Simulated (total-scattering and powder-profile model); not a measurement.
# Thermal motion in the pair distribution function of Cu₂Se

Cu₂Se (space group Imm2, No. 44); a = 3.991 Å, b = 6.414 Å and c = 4.047 Å (computed by DFT). G(r) was computed for neutrons from the same positions with three strengths of thermal motion, and cut at Q = 35 Å⁻¹.

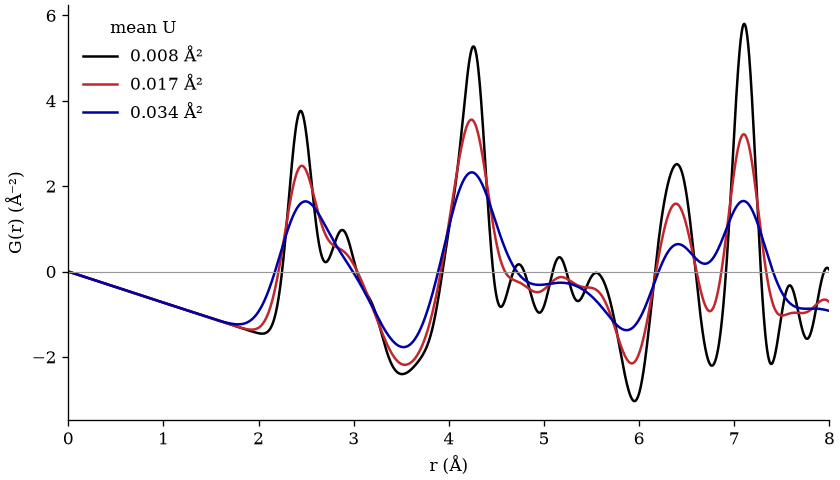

The highest peak shown, at 7.10 Å, sinks from 5.8 to 1.7 Å⁻² as the mean square displacement of the atoms (along one direction) goes from 0.008 to 0.034 Å². A pair's distance spreads by the displacements of both atoms, so its peak has the variance Uᵢ + Uⱼ; the number of pairs, and with it the area, stays. The model lets near neighbours move partly together, which keeps the first peaks sharper than the far ones. Whether Cu₂Se takes this structure at room conditions isn't tested here.
